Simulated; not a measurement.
Single-point calculation of LuInNi$_{4}$

System: LuInNi$_{4}$ (F-43m, 6 atoms in the cell).
Method: DFT PBE, scalar-relativistic, plane waves, PAW, no spin polarisation.

The structure derives from a Materials Project entry. Figures and captions count atoms from 1; the log counts them from 0 in places.

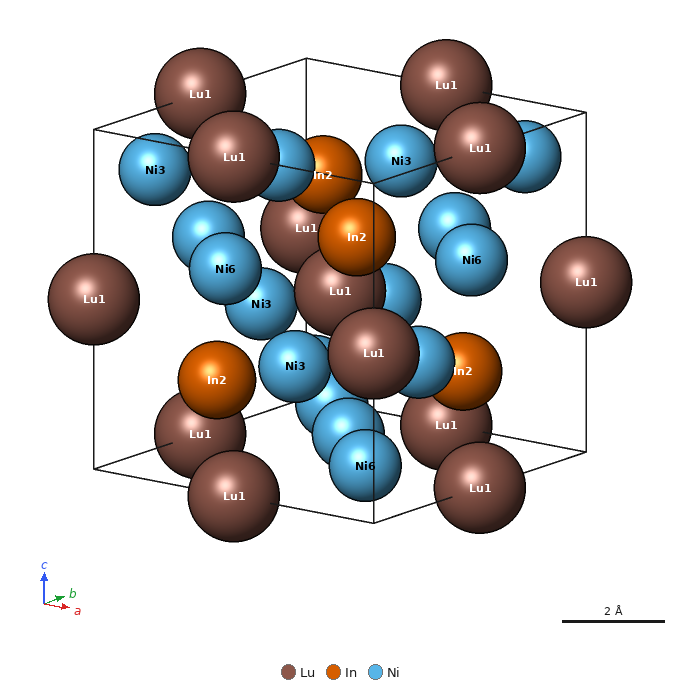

*The structure (spheres-only view of the cell 4 times as large as that of the calculation, set on its symmetry axes, seen at an oblique angle; atoms are numbered from 1 in the order of the input).*

**Input file**
```yaml
crystal:
  lattice:
    - [0.0, 3.4585063407, 3.4585063407]
    - [3.4585063407, 0.0, 3.4585063407]
    - [3.4585063407, 3.4585063407, 0.0]
  atoms:
    - { symbol: Lu, position: [0.5, 0.5, 0.5] }
    - { symbol: In, position: [0.75, 0.75, 0.75] }
    - { symbol: Ni, position: [0.62727184, 0.12424272, 0.12424272] }
    - { symbol: Ni, position: [0.12424272, 0.12424272, 0.12424272] }
    - { symbol: Ni, position: [0.12424272, 0.12424272, 0.62727184] }
    - { symbol: Ni, position: [0.12424272, 0.62727184, 0.12424272] }
basis:
  ecutwfc: 420
  fft_grid_basis: typed
kpoints:
  mp_grid: { grid: [8, 8, 8] }
hamiltonian:
  xc: pbe
  pseudopotentials: { kind: paw }
scf:
  occupations: { method: gaussian, width: 0.05 }
  n_extra_bands: 6
output:
  forces: true
  stress: false
  eigenvalues: true
  bader: false
  write_density: false
  volumetric_format: npy
  band_densities:
    - { e_range: [-0.25, 0.25] }
    - { e_range: [-1.2, 0.0] }
    - { e_range: [0.0, 1.2] }
    - { e_range: [-9.43, -6.27] }
    - { e_range: [-6.27, -3.14] }
    - { e_range: [-14.56, -14.45] }
    - { e_range: [-26.33, -26.26] }
  dos:
    e_range: [-30, 8]
    de: 0.02
    method: { smearing: { sigma: 0.03, scheme: gaussian } }
    projected: { site_lists: { In: [In], Lu: [Lu], Ni: [Ni] } }
checkpoint:
  read: start.run
  write: ck
  compress: false
  write_wavefunctions: false
  write_every: 100000
```

Hardware: 2 threads of Arm Neoverse N1, 98 GiB of memory available, shared host.

Run as:
```bash
dft run input.yaml --threads 2 --pin off --max-ram 4096MiB --backend cpu --events-out ev --progress --plain --runs-dir out
```

**The program's output**
```
Lu: projections on atomic orbitals take those of the free atom [Kr 4d10] 4f14 5s2 5p6 5d1 6s2, of charge +0.00 (hamiltonian.pseudopotentials.projection_atoms); the dataset's partial waves leave at most 5.1e-5 of an orbital's norm unspanned inside its sphere
scf.n_extra_bands = 6 over 55 filled bands (N_el = 110.0): the run solves 61 bands
Engine: dft, aarch64-unknown-linux-gnu
Pseudopotentials: kind: paw
Pseudopotential: Lu, paw, valence charge 25, recommended cutoff 420 eV (normal), Lu.paw
Pseudopotential: In, paw, valence charge 13, recommended cutoff 420 eV (normal), In.paw
Pseudopotential: Ni, paw, valence charge 18, recommended cutoff 420 eV (normal), Ni.paw
Functional definition: PBE
  parameter kappa = 0.804
  parameter beta = 0.06672455060314922
  exchange = pbe_x(kappa = kappa, mu = beta*pi^2/3)
  correlation = pbe_c(beta = beta)
Crystal: 6 atoms, lattice volume = 82.736 Å³
Basis set: ecut = 420 eV, 1639 PW (Γ), exchange–correlation on 72×72×72 points (8 copies of the dense FFT grid, shifted against one another)
Bands: 61, of which v1, the nominal top of the filled ones, is band 55 counted from 1 (54 counted from 0)
Symmetry: 24 space group operations
Space group: F-43m (ITA 216), of the structure as read, at distance tolerance 4.4e-5 Å
k-points: 29 of 512 (time reversal used)
Non-local potential: Lu, projectors of the file, l = 0: 3, l = 1: 2, l = 2: 2, l = 3: 3
Non-local potential: In, projectors of the file, l = 0: 2, l = 1: 2, l = 2: 2, l = 3: 2
Non-local potential: Ni, projectors of the file, l = 0: 3, l = 1: 2, l = 2: 3, l = 3: 1
PAW form: soft (Blöchl's): semilocal exchange-correlation on the pseudo side does not see the compensation charge
PAW one-centre angular grid: Lu, 590 points (default); XC on 64 Gauss nodes
PAW one-centre angular grid: In, 590 points (default); XC on 64 Gauss nodes
PAW one-centre angular grid: Ni, 590 points (default); XC on 64 Gauss nodes
Initial density: read from a saved state, or passed on in memory by an earlier SCF of this step, an earlier step, the calling program or the single point that the run made first
Stability of the state it starts from, as read at its close in the unpolarized treatment: not read negative (Ritz values of 1 − χ₀K, real part plus size of imaginary part, from 1.1 to 1.3, by its mixing steps under the symmetry group of the SCF that read it)
Initial wavefunctions: pseudopotential atomic-orbital guess
Functional: x = pbe(κ = 0.804, μ = 0.2195149727645171), c = pbe(β = 0.06672455060314922)
iter 1 solved again at ethr=5.54e-9 eV; its pass at ethr=3.10e-3 eV (dr2=6.10e-6 eV) is discarded
SCF iter   1: F=—  HF=-43691.472813 eV  |F-HF|=—  |Δ(HF+E_count)|=         —  Δρ=3.80e-6  dr2=9.15e-9  ethr=5.54e-9  ⟨swp⟩=6.1  Hψ=16323  notcnv=0
preconditioner: auto → Kerker (q_TF=auto, 2.861 Å⁻¹)  [metal: Δε(μ)=0.015 eV  Ē_g=8.280 eV  σ=0.050 eV  W_gap=0.16  n_scr=26 (ndim 8)  ℏωp=35.6 eV  f_vac=0.000  D(μ)=3.09/eV (n_scr^D=26)]
SCF iter   2: F=-43691.472820 eV  HF=-43691.472820 eV  |F-HF|=3.30e-9  |Δ(HF+E_count)|=   7.44e-6  Δρ=2.14e-6  dr2=4.20e-9  ethr=8.32e-12  ⟨swp⟩=9.4  Hψ=10839  notcnv=0
SCF 1 converged in 2 iterations: F = -43691.472820 eV  dr2 = 4.20e-9
  greatest PAW one-centre occupation: 1.001 electrons in one spin orbital (limit 2), on the Ni atom at site 4 (counted from 0), in its partial waves of l = 1
NSCF: frozen V_eff on 29 k-points
SCF converged after 2 iterations
Free energy (F): -43691.472820 eV
Harris-Foulkes:  -43691.472820 eV  (|F-HF|=3.30e-9)
Internal energy: -43691.468953 eV  (E = F + TS)
E sigma→0 (E₀):  -43691.470887 eV
Entropy (-TS):   -0.003867 eV (-0.645 meV/atom)
Fermi energy:    17.950112 eV
--- Per-component energies (eV) ---
  E_band       = -950.437226
  E_kinetic    = 1806.362374
  E_local      = -21677.217867  (includes V_loc(G=0)·N_el)
  E_nonlocal   = 3487.784751
  E_hartree    = 9149.197441
  E_xc         = -778.039266
  E_vxc        = -802.263837  (∫ρ·V_xc dr)
  E_paw        = -18053.635357  (= ΣΔE_a)
  E_vpaw       = -2063.502063  (= ΣTr[D̂ρ^β])
  E_aug_tail   = 0.002049  (compensation charges beyond the density's cutoff)
  E_ewald      = -17625.923078
  E_smearing   = -0.003867  (= −TS)
  E_closure    = 0.000000  (closes the sum)
  Σ components = -43691.472820   (vs F -43691.472820, Δ=0.00e0)
--- Forces (eV/Å), atoms counted from 1 ---
  atom   1  Lu     0.00000000    -0.00000000     0.00000000
  atom   2  In     0.00000000    -0.00000000     0.00000000
  atom   3  Ni     0.01604316    -0.01604316    -0.01604316
  atom   4  Ni     0.01604316     0.01604316     0.01604316
  atom   5  Ni    -0.01604316    -0.01604316     0.01604316
  atom   6  Ni    -0.01604316     0.01604316    -0.01604316
  max |Σ_I F_I| component: 9.71e-17 eV/Å
--- Band table (eV; the first three rows and the last of 29) ---
  k-point 0: bands = ["-85.0212", "-84.9925", "-84.9925", "-84.9925", "-45.5991", "-45.4623", "-45.4623", "-45.4623", "-45.4095", "-45.4095", "-45.3424", "-45.3424", "-45.3424", "-45.3325", "-45.3325", "-45.3325", "-37.5484", "-8.3373", "-8.3373", "-8.3373", "3.4520", "3.4520", "3.4520", "3.4643", "3.4643", "8.5383", "13.3631", "13.5830", "13.5830", "13.5830", "13.6392", "13.6392", "13.6392", "13.7336", "14.4314", "14.4314", "14.4314", "14.7048", "14.7048", "14.7048", "15.3680", "15.3680", "16.9719", "16.9719", "16.9719", "17.0563", "17.0563", "17.0563", "17.0666", "17.0666", "17.5295", "17.5295", "17.5295", "18.1160", "18.1160", "18.1160", "18.2024", "18.9908", "18.9908", "20.7515", "22.2349"]
  k-point 1: bands = ["-85.0204", "-84.9933", "-84.9925", "-84.9925", "-45.5937", "-45.4617", "-45.4600", "-45.4600", "-45.4083", "-45.4083", "-45.3486", "-45.3437", "-45.3437", "-45.3348", "-45.3348", "-45.3325", "-37.5483", "-8.3397", "-8.3374", "-8.3374", "3.4485", "3.4500", "3.4500", "3.4660", "3.4660", "8.7122", "13.3344", "13.5847", "13.5871", "13.5871", "13.6324", "13.6324", "13.6386", "13.7219", "14.2397", "14.4459", "14.4459", "14.7560", "14.7970", "14.7970", "15.4007", "15.4007", "16.7324", "16.8026", "16.8026", "16.9566", "16.9566", "17.0511", "17.1184", "17.1184", "17.2028", "17.3611", "17.3611", "18.1102", "18.1102", "18.1160", "18.3825", "19.3153", "19.3153", "20.8989", "22.2147"]
  k-point 2: bands = ["-85.0183", "-84.9955", "-84.9925", "-84.9925", "-45.5796", "-45.4596", "-45.4544", "-45.4544", "-45.4039", "-45.4039", "-45.3651", "-45.3508", "-45.3508", "-45.3378", "-45.3378", "-45.3325", "-37.5482", "-8.3454", "-8.3376", "-8.3376", "3.4391", "3.4483", "3.4483", "3.4670", "3.4670", "9.2152", "13.0047", "13.5909", "13.5981", "13.5981", "13.6208", "13.6208", "13.6371", "13.6512", "14.1538", "14.4834", "14.4834", "14.7660", "15.0208", "15.0208", "15.5059", "15.5059", "16.2637", "16.3942", "16.3942", "16.6313", "16.6892", "16.6892", "17.0385", "17.1036", "17.1036", "17.3321", "17.3321", "18.1160", "18.1409", "18.1409", "18.3919", "19.8284", "19.8284", "21.1874", "21.9753"]
  k-point 28: bands = ["-85.0081", "-85.0057", "-84.9925", "-84.9925", "-45.5138", "-45.5029", "-45.4276", "-45.4253", "-45.3993", "-45.3930", "-45.3842", "-45.3810", "-45.3543", "-45.3529", "-45.3488", "-45.3487", "-37.5478", "-8.3469", "-8.3461", "-8.3411", "3.4330", "3.4337", "3.4428", "3.4636", "3.4672", "11.3064", "12.6485", "13.2310", "13.3488", "13.6113", "13.6146", "13.6216", "13.6280", "13.6316", "13.6381", "13.7139", "15.0531", "15.2416", "15.2694", "15.3628", "15.3753", "15.4339", "15.7151", "15.8624", "15.9785", "16.0921", "16.1483", "16.5149", "16.6990", "16.7392", "16.7603", "16.8454", "17.3716", "17.4053", "17.5154", "17.7653", "19.1113", "20.6460", "20.7319", "20.8372", "21.5396"]
--- Band densities, each state counted as filled ---
  window                                       electrons  max residual (eV)  cut levels
  e_range: [-0.25, 0.25]                        2.660156             2.3e-4           0
  e_range: [-1.2, 0]                           13.390625             3.4e-6           0
  e_range: [0, 1.2]                             4.011719             8.2e-6           0
  e_range: [-9.43, -6.27]                       2.015625             8.9e-7           0
  e_range: [-6.27, -3.14]                      22.179688             2.3e-6           0
  e_range: [-14.56, -14.45]                    10.000000             1.5e-6           0
  e_range: [-26.33, -26.26]                     6.000000             2.2e-6           0
```

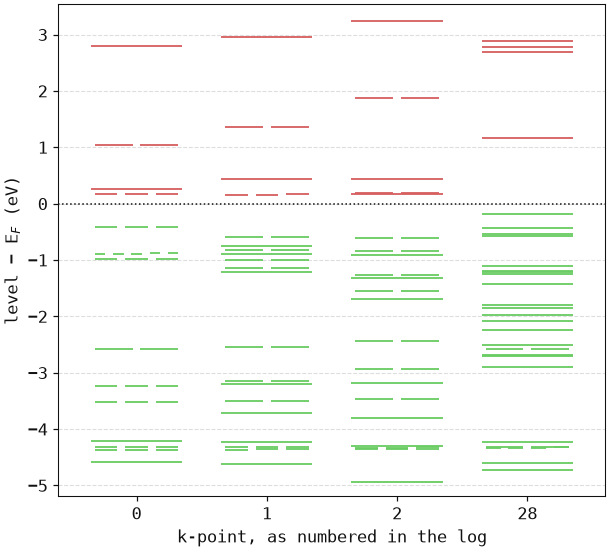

*Kohn–Sham levels near the Fermi level (dotted) at the few k-points that the log prints; levels within 0.02 eV of each other stand side by side.*

The system is metallic on the full mesh.

**Summary**

| quantity | value |
| --- | --- |
| outcome | converged |
| space group (tolerance 0.01 Å) | F-43m (216) |
| electrons treated | 110 |
| free energy | −43691.4728 eV |
| Fermi energy | 17.950 eV |
| gap on the k-point mesh | none (metallic) |
| largest force (length of the vector) | 0.028 eV/Å |
| wall time | 31 s (CPU time 61 s) |
| peak memory | 0.48 GiB |

**Notes**

The run has no spin polarisation, so a magnetic state may lie lower.
